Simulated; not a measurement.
# AlGaN2 (P3m1): Al_i (6-fold void), q = +1

Wanted: the geometry of Al_i (6-fold void) at charge +1 in AlGaN2 (P3m1), and the states that it brings. We take a cell of 72 host atoms with 1 Al put in.

Program: an electronic-structure code. Level of theory: plane-wave PAW DFT, PBEsol; relaxation and single points of a defect supercell at fixed charge in a uniform background. Results are calculated unless marked as measured.

## (1) The structure

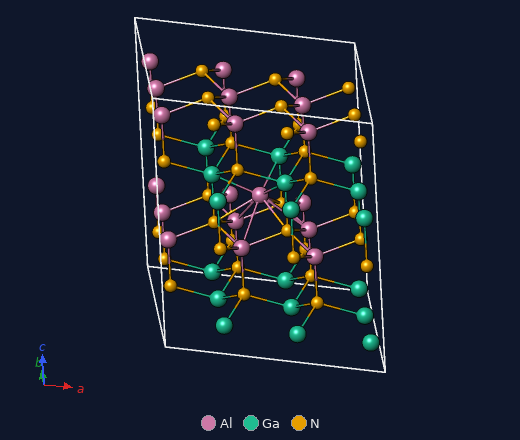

The starting structure, seen slightly off an axis (aluminium pink, gallium teal, nitrogen orange). Bonds to atoms that aren't drawn are left out.

The cell holds 73 atoms: 19 Al, 18 Ga and 36 N. Its edges and angles: a = 9.440 Å, b = 9.440 Å, c = 10.193 Å, α = 90.0°, β = 90.0°, γ = 120.0°. It derives from AlGaN2 (space group P3m1). Nearest the centre at fractional (0.111, 0.222, 0.152): Al73 at 0.00 Å, N51 at 2.06 Å, N3 at 2.06 Å, N11 at 2.06 Å, Ga50 at 2.07 Å, Ga2 at 2.07 Å, Ga10 at 2.07 Å, Al5 at 2.39 Å. The cell carries charge +1.

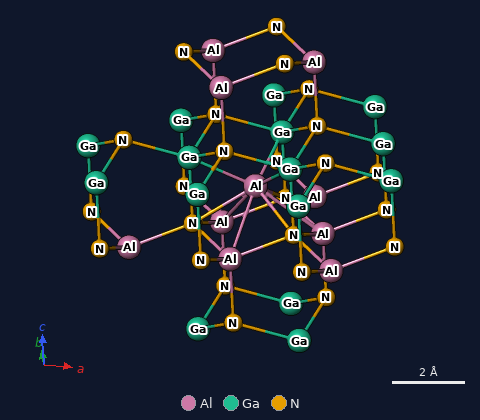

The atoms within 5 Å of the centre.

Structure file:

```xyz
73
Lattice="9.4401 0.0000 0.0000 -4.7200 8.1753 0.0000 0.0000 0.0000 10.1926" Properties=species:S:1:pos:R:3 pbc="T T T"
Al    0.0000    0.0000    5.0939
Ga    1.5733    0.9084    2.5339
N     1.5733    0.9084    0.5736
N     0.0000    0.0000    3.1959
Al    0.0000    0.0000   10.1902
Ga    1.5733    0.9084    7.6302
N     1.5733    0.9084    5.6700
N     0.0000    0.0000    8.2923
Al   -1.5733    2.7251    5.0939
Ga    0.0000    3.6335    2.5339
N     0.0000    3.6335    0.5736
N    -1.5733    2.7251    3.1959
Al   -1.5733    2.7251   10.1902
Ga    0.0000    3.6335    7.6302
N     0.0000    3.6335    5.6700
N    -1.5733    2.7251    8.2923
Al   -3.1467    5.4502    5.0939
Ga   -1.5733    6.3586    2.5339
N    -1.5733    6.3586    0.5736
N    -3.1467    5.4502    3.1959
Al   -3.1467    5.4502   10.1902
Ga   -1.5733    6.3586    7.6302
N    -1.5733    6.3586    5.6700
N    -3.1467    5.4502    8.2923
Al    3.1467    0.0000    5.0939
Ga    4.7200    0.9084    2.5339
N     4.7200    0.9084    0.5736
N     3.1467    0.0000    3.1959
Al    3.1467    0.0000   10.1902
Ga    4.7200    0.9084    7.6302
N     4.7200    0.9084    5.6700
N     3.1467    0.0000    8.2923
Al    1.5733    2.7251    5.0939
Ga    3.1467    3.6335    2.5339
N     3.1467    3.6335    0.5736
N     1.5733    2.7251    3.1959
Al    1.5733    2.7251   10.1902
Ga    3.1467    3.6335    7.6302
N     3.1467    3.6335    5.6700
N     1.5733    2.7251    8.2923
Al    0.0000    5.4502    5.0939
Ga    1.5733    6.3586    2.5339
N     1.5733    6.3586    0.5736
N     0.0000    5.4502    3.1959
Al    0.0000    5.4502   10.1902
Ga    1.5733    6.3586    7.6302
N     1.5733    6.3586    5.6700
N     0.0000    5.4502    8.2923
Al    6.2934    0.0000    5.0939
Ga    7.8667    0.9084    2.5339
N     7.8667    0.9084    0.5736
N     6.2934    0.0000    3.1959
Al    6.2934    0.0000   10.1902
Ga    7.8667    0.9084    7.6302
N     7.8667    0.9084    5.6700
N     6.2934    0.0000    8.2923
Al    4.7200    2.7251    5.0939
Ga    6.2934    3.6335    2.5339
N     6.2934    3.6335    0.5736
N     4.7200    2.7251    3.1959
Al    4.7200    2.7251   10.1902
Ga    6.2934    3.6335    7.6302
N     6.2934    3.6335    5.6700
N     4.7200    2.7251    8.2923
Al    3.1467    5.4502    5.0939
Ga    4.7200    6.3586    2.5339
N     4.7200    6.3586    0.5736
N     3.1467    5.4502    3.1959
Al    3.1467    5.4502   10.1902
Ga    4.7200    6.3586    7.6302
N     4.7200    6.3586    5.6700
N     3.1467    5.4502    8.2923
Al    0.0000    1.8167    1.5518
```

Screening for the image-charge correction: ε∞ = (5.11, 5.11, 5.28), ε0 = (9.11, 9.11, 10.27), from a response run on this crystal (DFPT, PBEsol) at that run's own cell.

The cell's shortest repeat is 9.4 Å.

## (2) Geometry, PBEsol

Each atom starts 0.05 Å or so off its site in a random direction: a symmetric start keeps its symmetry, and would miss off-centre moves and Jahn–Teller distortions. Forces are taken at one point at (¼, ¼, ¼). The cell holds 1 electron fewer than the neutral one, with a uniform background that keeps it neutral on the whole.

Contents of qp1.relax/input.yaml:

```yaml
crystal:
  lattice:
    - [3.14668549, 0.0, 0.0]
    - [-1.57334275, 2.72510957, 0.0]
    - [0.0, 0.0, 5.09631801]
  atoms:
    - { symbol: Al, position: [0.0, 0.0, 0.99952902] }
    - { symbol: Ga, position: [0.66666667, 0.33333333, 0.4972043] }
    - { symbol: "N", position: [0.66666667, 0.33333333, 0.11255905] }
    - { symbol: "N", position: [0.0, 0.0, 0.62710764] }
  supercell: [3, 3, 2]
  defects:
    - { interstitial: { symbol: Al, position: [0.111111, 0.222222, 0.152244] } }
total_charge: 1
basis:
  ecutwfc: 420
  xc_grid: 2
hamiltonian:
  xc: pbesol
kpoints:
  mp_grid: { grid: [1, 1, 1], shift: [0.25, 0.25, 0.25] }
scf:
  occupations: { method: fixed }
  max_iter: 60
output:
  forces: true
  charged_corrections: { epsilon: [5.11, 5.11, 5.28], static_epsilon: [9.11, 9.11, 10.27] }
relax:
  f_tol: 0.02
  max_steps: 80
  random_displacement: { amplitude: 0.05, seed: 88 }
checkpoint:
  write: "../qp1.relax.run"
  compress: false
  write_wavefunctions: true
  write_every: 100000
```

On the command line:

```sh
$ dft run input.yaml --threads 4 --pin off --max-ram 7536MiB --backend cpu --events-out ev --progress --plain --runs-dir out
```

Numbers of over 12 decimals in the logs are rounded to 6 here.

Log:

```text
[... repeated set-up lines and file paths are left out, and long positions are rounded to six places ...]
Engine: dft, aarch64-unknown-linux-gnu
Pseudopotentials: kind: paw
Pseudopotential: Al, paw, valence charge 3, recommended cutoff 420 eV (normal), Al.paw
Pseudopotential: Ga, paw, valence charge 13, recommended cutoff 420 eV (normal), Ga.paw
Pseudopotential: N, paw, valence charge 5, recommended cutoff 420 eV (normal), N.paw
Functional definition: PBEsol
  exchange = pbesol_x
  correlation = pbesol_c
Crystal: 73 atoms, lattice volume = 786.622 Å³
Basis set: ecut = 420 eV, 15335 PW (Γ), exchange–correlation on 128×128×144 points (8 copies of the dense FFT grid, shifted against one another)
Bands: 308, of which v1, the nominal top of the filled ones, is band 235 counted from 1 (234 counted from 0)
Symmetry: 1 space group operations
k-points: 1
Non-local potential: Al, projectors of the file, l = 0: 2, l = 1: 2, l = 2: 1
Non-local potential: Ga, projectors of the file, l = 0: 2, l = 1: 2, l = 2: 3, l = 3: 1
Non-local potential: N, projectors of the file, l = 0: 2, l = 1: 2, l = 2: 1
PAW form: soft (Blöchl's): semilocal exchange-correlation on the pseudo side does not see the compensation charge
PAW frozen core: Al, regenerated for the run's functional, and the local potential with it (the file was generated under x = pbe(κ = 0.804, μ = 0.219515), c = pbe(β = 0.066725))
PAW frozen core: Ga, regenerated for the run's functional, and the local potential with it (the file was generated under x = pbe(κ = 0.804, μ = 0.219515), c = pbe(β = 0.066725))
PAW frozen core: N, regenerated for the run's functional, and the local potential with it (the file was generated under x = pbe(κ = 0.804, μ = 0.219515), c = pbe(β = 0.066725))
PAW one-centre angular grid: Al, 110 points (default); XC on 64 Gauss nodes
PAW one-centre angular grid: Ga, 590 points (default); XC on 64 Gauss nodes
PAW one-centre angular grid: N, 110 points (default); XC on 64 Gauss nodes
Initial density: superposition of atomic densities (neutral atoms scaled as one to the charged cell's electrons: chi_scale 0, normalization atom), corrected by the library's trained network
Initial wavefunctions: pseudopotential atomic-orbital guess
Functional: x = pbesol(κ = 0.804, μ = 0.123457), c = pbesol(β = 0.046)
SCF iter   1: F=—  HF=-91041.076474 eV  |F-HF|=—  |Δ(HF+E_count)|=         —  Δρ=1.35e-2  dr2=1.92e0  ethr=1.77e-3  ⟨swp⟩=5.0  Hψ=1021  notcnv=0  defer=71
preconditioner: auto → Resta (q_TF=auto, 2.504 Å⁻¹)  ε∞=4.4  [insulator: Δε(μ)=1.231 eV  Ē_g=15.636 eV  n_scr=212 (ndim 8)  ℏωp=28.7 eV  f_vac=0.000  ε∞_Penn≈4.4]
SCF iter   2: F=—  HF=-91040.576612 eV  |F-HF|=—  |Δ(HF+E_count)|=   5.00e-1  Δρ=4.11e-3  dr2=1.51e-1  ethr=4.08e-4  ⟨swp⟩=2.0  Hψ=406  notcnv=0  defer=71
SCF iter   3: F=—  HF=-91040.526263 eV  |F-HF|=—  |Δ(HF+E_count)|=   5.03e-2  Δρ=2.01e-3  dr2=4.54e-2  ethr=3.22e-5  ⟨swp⟩=2.0  Hψ=474  notcnv=0  defer=71
SCF iter   4: F=—  HF=-91040.513071 eV  |F-HF|=—  |Δ(HF+E_count)|=   1.32e-2  Δρ=8.02e-4  dr2=5.95e-3  ethr=9.66e-6  ⟨swp⟩=3.0  Hψ=478  notcnv=0  defer=71
SCF iter   5: F=—  HF=-91040.511819 eV  |F-HF|=—  |Δ(HF+E_count)|=   1.25e-3  Δρ=3.15e-4  dr2=9.97e-4  ethr=1.27e-6  ⟨swp⟩=2.0  Hψ=543  notcnv=0  defer=71
SCF iter   6: F=—  HF=-91040.511608 eV  |F-HF|=—  |Δ(HF+E_count)|=   2.11e-4  Δρ=1.59e-4  dr2=2.81e-4  ethr=2.12e-7  ⟨swp⟩=2.0  Hψ=474  notcnv=0  defer=71
SCF iter   7: F=—  HF=-91040.511539 eV  |F-HF|=—  |Δ(HF+E_count)|=   6.85e-5  Δρ=4.53e-5  dr2=2.08e-5  ethr=5.98e-8  ⟨swp⟩=2.0  Hψ=472  notcnv=0  defer=71
SCF iter   8: F=-91040.511538 eV  HF=-91040.511540 eV  |F-HF|=1.39e-6  |Δ(HF+E_count)|=   4.63e-7  Δρ=2.29e-5  dr2=4.22e-6  ethr=2.13e-9  ⟨swp⟩=4.0  Hψ=783  notcnv=0
SCF 1 converged in 8 iterations: F = -91040.511538 eV  dr2 = 4.22e-6
  greatest PAW one-centre occupation: 0.996 electrons in one spin orbital (limit 2), on the Ga atom at site 9 (counted from 0), in its partial waves of l = 2
relax step   1: F+E_penalty+E_count = -91040.51153815 eV  Δ(F+E_penalty+E_count) = +0.000e0 eV  max|allowed force component| = 7.047e0 eV/Å  Δτ_max = 0.0000 Å  (8 SCF iters, dr2 threshold 1.00e-5 eV, accepted)
[... the SCF cycles and remarks between the steps are left out from here to the last step ...]
relax step   2: F+E_penalty+E_count = -91045.40223490 eV  Δ(F+E_penalty+E_count) = -4.891e0 eV  max|allowed force component| = 2.616e0 eV/Å  Δτ_max = 0.1432 Å  (7 SCF iters, dr2 threshold 1.00e-4 eV, accepted)
relax step   3: F+E_penalty+E_count = -91047.38321985 eV  Δ(F+E_penalty+E_count) = -1.981e0 eV  max|allowed force component| = 2.025e0 eV/Å  Δτ_max = 0.2000 Å  (7 SCF iters, dr2 threshold 1.00e-4 eV, accepted)
relax step   4: F+E_penalty+E_count = -91047.40172207 eV  Δ(F+E_penalty+E_count) = -1.850e-2 eV  max|allowed force component| = 1.125e0 eV/Å  Δτ_max = 0.1927 Å  (7 SCF iters, dr2 threshold 1.00e-4 eV, accepted)
relax step   5: F+E_penalty+E_count = -91047.73764823 eV  Δ(F+E_penalty+E_count) = -3.359e-1 eV  max|allowed force component| = 3.380e-1 eV/Å  Δτ_max = 0.0669 Å  (6 SCF iters, dr2 threshold 1.00e-4 eV, accepted)
relax step   6: F+E_penalty+E_count = -91047.75707619 eV  Δ(F+E_penalty+E_count) = -1.943e-2 eV  max|allowed force component| = 2.532e-1 eV/Å  Δτ_max = 0.0197 Å  (6 SCF iters, dr2 threshold 1.03e-5 eV, accepted)
relax step   7: F+E_penalty+E_count = -91047.76847788 eV  Δ(F+E_penalty+E_count) = -1.140e-2 eV  max|allowed force component| = 6.993e-1 eV/Å  Δτ_max = 0.2000 Å  (7 SCF iters, dr2 threshold 5.79e-6 eV, accepted)
relax step   8: F+E_penalty+E_count = -91047.83512241 eV  Δ(F+E_penalty+E_count) = -6.664e-2 eV  max|allowed force component| = 1.848e-1 eV/Å  Δτ_max = 0.0905 Å  (6 SCF iters, dr2 threshold 1.00e-4 eV, accepted)
relax step   9: F+E_penalty+E_count = -91047.86263863 eV  Δ(F+E_penalty+E_count) = -2.752e-2 eV  max|allowed force component| = 2.013e-1 eV/Å  Δτ_max = 0.0988 Å  (7 SCF iters, dr2 threshold 2.39e-6 eV, accepted)
relax step  10: F+E_penalty+E_count = -91047.86957290 eV  Δ(F+E_penalty+E_count) = -6.934e-3 eV  max|allowed force component| = 8.444e-2 eV/Å  Δτ_max = 0.0182 Å  (6 SCF iters, dr2 threshold 2.83e-6 eV, accepted)
relax step  11: F+E_penalty+E_count = -91047.87185950 eV  Δ(F+E_penalty+E_count) = -2.287e-3 eV  max|allowed force component| = 2.495e-2 eV/Å  Δτ_max = 0.0123 Å  (5 SCF iters, dr2 threshold 1.25e-6 eV, accepted)
SCF iter   1: F=—  HF=-91047.871595 eV  |F-HF|=—  |Δ(HF+E_count)|=         —  Δρ=2.78e-4  dr2=4.18e-4  ethr=5.70e-7  ⟨swp⟩=4.0  Hψ=617  notcnv=0  defer=71
SCF iter   2: F=—  HF=-91047.871490 eV  |F-HF|=—  |Δ(HF+E_count)|=   1.05e-4  Δρ=1.25e-4  dr2=7.14e-5  ethr=8.90e-8  ⟨swp⟩=3.0  Hψ=534  notcnv=0  defer=68
SCF iter   3: F=—  HF=-91047.872074 eV  |F-HF|=—  |Δ(HF+E_count)|=   5.84e-4  Δρ=4.04e-5  dr2=1.04e-5  ethr=1.52e-8  ⟨swp⟩=2.0  Hψ=465  notcnv=0  defer=68
SCF iter   4: F=—  HF=-91047.872073 eV  |F-HF|=—  |Δ(HF+E_count)|=   1.42e-6  Δρ=1.02e-5  dr2=1.09e-6  ethr=2.21e-9  ⟨swp⟩=2.0  Hψ=473  notcnv=0  defer=68
SCF iter   5: F=—  HF=-91047.872073 eV  |F-HF|=—  |Δ(HF+E_count)|=   4.19e-8  Δρ=5.29e-6  dr2=2.30e-7  ethr=2.32e-10  ⟨swp⟩=2.0  Hψ=470  notcnv=0  defer=68
SCF iter   6: F=-91047.872072 eV  HF=-91047.872072 eV  |F-HF|=3.64e-10  |Δ(HF+E_count)|=   8.22e-8  Δρ=1.15e-6  dr2=1.02e-8  ethr=2.13e-11  ⟨swp⟩=4.0  Hψ=929  notcnv=0
SCF 12 converged in 6 iterations: F = -91047.872072 eV  dr2 = 1.02e-8
relax step  12: F+E_penalty+E_count = -91047.87207249 eV  Δ(F+E_penalty+E_count) = -2.130e-4 eV  max|allowed force component| = 1.288e-2 eV/Å  Δτ_max = 0.0034 Å  (6 SCF iters, accepted)
NSCF: frozen V_eff on 1 k-points
the band table was solved once a step of the walk had ended and its energy, with any forces and stress, was formed, with the checks that follow a solve (1369 applications of the Hamiltonian). They found nothing against the state; [...]
SCF converged after 6 iterations
Free energy (F): -91047.872072 eV
Harris-Foulkes:  -91047.872072 eV  (|F-HF|=3.64e-10)
Internal energy: -91047.872072 eV  (E = F + TS)
E sigma→0 (E₀):  -91047.872072 eV
Fermi energy:    10.944620 eV
--- Per-component energies (eV) ---
  E_band       = 79.732904
  E_kinetic    = 7330.509733
  E_local      = -46012.327084  (includes V_loc(G=0)·N_el)
  E_nonlocal   = 9572.415453
  E_hartree    = 20923.491721
  E_xc         = -4151.617369
  E_vxc        = -4374.660917  (∫ρ·V_xc dr)
  E_paw        = -48217.545572  (= ΣΔE_a)
  E_vpaw       = -8283.191630  (= ΣTr[D̂ρ^β])
  E_aug_tail   = 0.002012  (compensation charges beyond the density's cutoff)
  E_ewald      = -30509.709767
  E_core_change = 16.908800  (= ΣΔE_core)
  E_smearing   = -0.000000  (= −TS)
  E_closure    = -0.000000  (closes the sum)
  E_deformation_potential = 17.933174  (in the stress; not in F)
  Σ components = -91047.872072   (vs F -91047.872072, Δ=0.00e0)
--- Forces (eV/Å), atoms counted from 1 ---
  atom   1  Al    -0.00056733     0.00382909    -0.00246855
  atom   2  Ga    -0.00394919     0.00095965     0.00876009
  atom   3  N      0.00029295    -0.00217472     0.00503204
  [... 1 atom left out ...]
  atom   5  Al    -0.00104415    -0.00108597     0.00320847
  [... 4 atoms left out ...]
  atom  10  Ga    -0.00160963     0.00094338     0.00951191
  atom  11  N      0.00301733    -0.00105779     0.00664163
  [... 1 atom left out ...]
  atom  13  Al    -0.00672004    -0.00108635    -0.00078183
  [... 23 atoms left out ...]
  atom  37  Al     0.00650894    -0.00059159    -0.00168625
  [... 12 atoms left out ...]
  atom  50  Ga     0.01021962     0.00286888     0.00962859
  atom  51  N     -0.00139405    -0.00137788     0.00278327
  [... 21 atoms left out ...]
  atom  73  Al     0.00340308     0.00091010    -0.00031475
  max |Σ_I F_I| component: 3.97e-5 eV/Å
--- Charged-cell corrections in eV (Makov–Payne, q = +1.000 e, ε = [9.110, 9.110, 10.270]) ---
  F (periodic)     = -91047.872072  (uncorrected; the corrections below are reported, never added to it)
  E_corr1          = +0.234677  (monopole, q²α_M/2ε̄L, of the cell on which ε is isotropic)
  F Makov-Payne    = -91047.637395  (F + E_corr1; no measured alignment; for a localised charge, not one spread in a band: unchecked)
  no potential alignment in this run, which stands beside a crystal: run the host's input off dft write-host-input, and read the two finished runs by dft place-levels (neither reads a slab, a wire or a sheet, whose cell leaves a vacuum)
--- Band table (eV) ---
  k-point 0: bands = ["-6.9500", "-6.6826", "-6.6269", "-6.5587", [... 300 left out ...] "17.8151", "17.8814", "17.9049", "17.9714"]
--- Relaxed structure (12 steps of the walk, 12 accepted, 0 SCFs on fresh bases) ---
  F+E_penalty+E_count = -91047.87207249 eV   max|allowed force component| = 1.288e-2 eV/Å
  atoms:
    - { symbol: Al, position: [-0.001059, -0.002638, 0.502916] }
    - { symbol: Ga, position: [0.228002, 0.111642, 0.268881] }
    - { symbol: N, position: [0.220652, 0.122324, 0.053964] }
    [... 1 atom left out ...]
    - { symbol: Al, position: [-0.006601, -0.013538, 0.989426] }
    [... 4 atoms left out ...]
    - { symbol: Ga, position: [0.211677, 0.426324, 0.290692] }
    - { symbol: N, position: [0.217718, 0.433914, 0.005835] }
    [... 1 atom left out ...]
    - { symbol: Al, position: [-0.011250, 0.345440, 0.972085] }
    [... 23 atoms left out ...]
    - { symbol: Al, position: [0.357840, 0.345899, 0.971578] }
    [... 12 atoms left out ...]
    - { symbol: Ga, position: [0.883327, 0.111529, 0.268017] }
    - { symbol: N, position: [0.902561, 0.121907, 0.053317] }
    [... 21 atoms left out ...]
    - { symbol: Al, position: [0.126822, 0.252380, 0.115723] }
```

It took 2.3 min on 4 threads of Arm Neoverse V1, shared host; peak memory 1.6 GiB; 8.8 min of CPU time.

The steps of the relaxation:

| step | energy less that of the first step (eV) | largest force component (eV/Å) |
| --- | --- | --- |
| 1 | 0.0000 | 7.0472 |
| 2 | -4.8907 | 2.6156 |
| 3 | -6.8717 | 2.0253 |
| 4 | -6.8902 | 1.1253 |
| 5 | -7.2261 | 0.3380 |
| 6 | -7.2455 | 0.2532 |
| 7 | -7.2569 | 0.6993 |
| 8 | -7.3236 | 0.1848 |
| 9 | -7.3511 | 0.2013 |
| 10 | -7.3580 | 0.0844 |
| 11 | -7.3603 | 0.0249 |
| 12 | -7.3605 | 0.0129 |

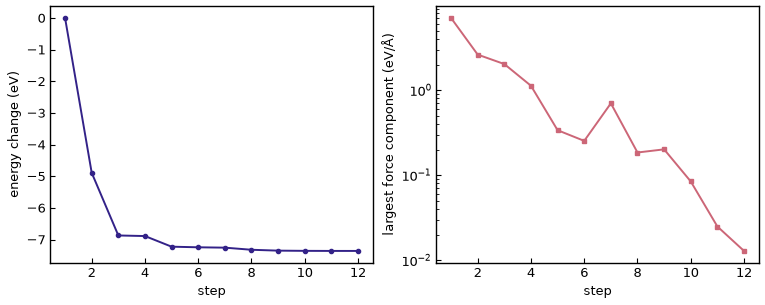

Energy and largest force along the relaxation.

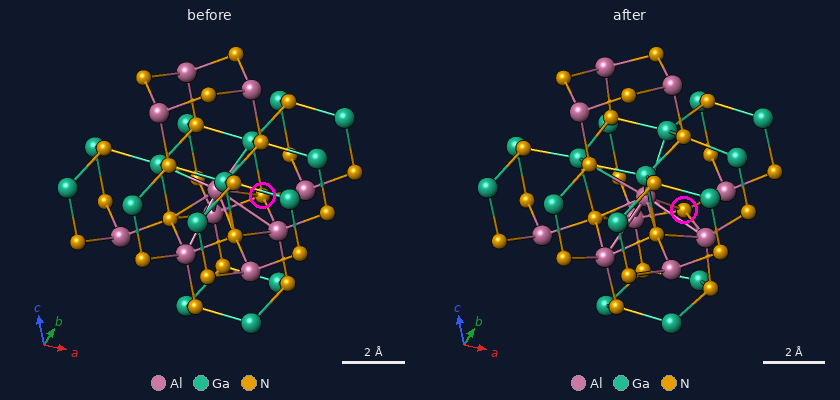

Before and after: the atoms that start within 5 Å of the centre. N11, which moves most, is ringed if it is among them.

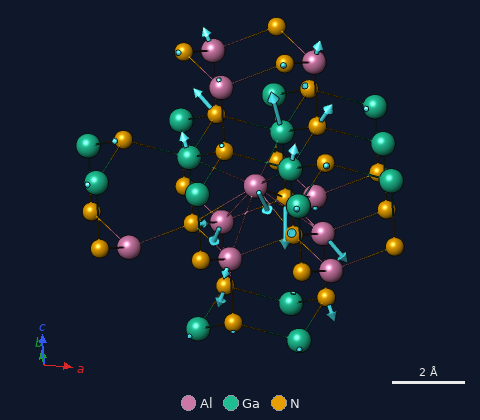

Displacements in the relaxation from the typed sites near the centre, exaggerated, the mean shift taken out; the longest in the cell stands for 0.52 Å.

The atoms that moved most (Å, from the sites as typed, ahead of the random displacement, the mean shift of all atoms taken out):

| atom | dx | dy | dz | length |
| --- | --- | --- | --- | --- |
| N11 | 0.006 | -0.083 | -0.510 | 0.517 |
| Ga10 | -0.015 | -0.145 | 0.433 | 0.457 |
| Al73 | 0.005 | 0.250 | -0.368 | 0.445 |
| Al37 | 0.171 | 0.106 | -0.283 | 0.348 |
| Al13 | -0.164 | 0.102 | -0.278 | 0.339 |
| N12 | -0.199 | -0.044 | 0.248 | 0.321 |
| N36 | 0.178 | -0.032 | 0.240 | 0.301 |
| Ga2 | 0.051 | 0.008 | 0.211 | 0.217 |

The largest force component ends at 0.0129 eV/Å, within the tolerance of 0.02 eV/Å. The energy fell by 7.36 eV, counted from the randomly displaced start.

Neighbours of Al73 at the end:

| atom | distance (Å) |
| --- | --- |
| N11 | 1.859 |
| N3 | 1.943 |
| N51 | 1.948 |
| Ga10 | 2.281 |
| Al13 | 2.400 |
| Al37 | 2.402 |
| Al5 | 2.527 |
| Ga2 | 2.527 |
| Ga50 | 2.531 |

(Part 1 of 2 ends here.)

[Logs are printed without paths, hosts, clocks, repeated set-up lines and the standing remarks that a program may print on its own settings, such as how far it seeks lower states.]

[Hosts, paths, dates, database ids (printed as entryN), source tags and the programs' standing remarks are cut or masked in the printed files.]

[A defect's name tells the site on which it was built; relaxed atoms can leave that site.]

[For some hosts the program warned that the k-mesh of the response run may be too coarse for force constants and the static dielectric constant; such warnings are not shown here.]
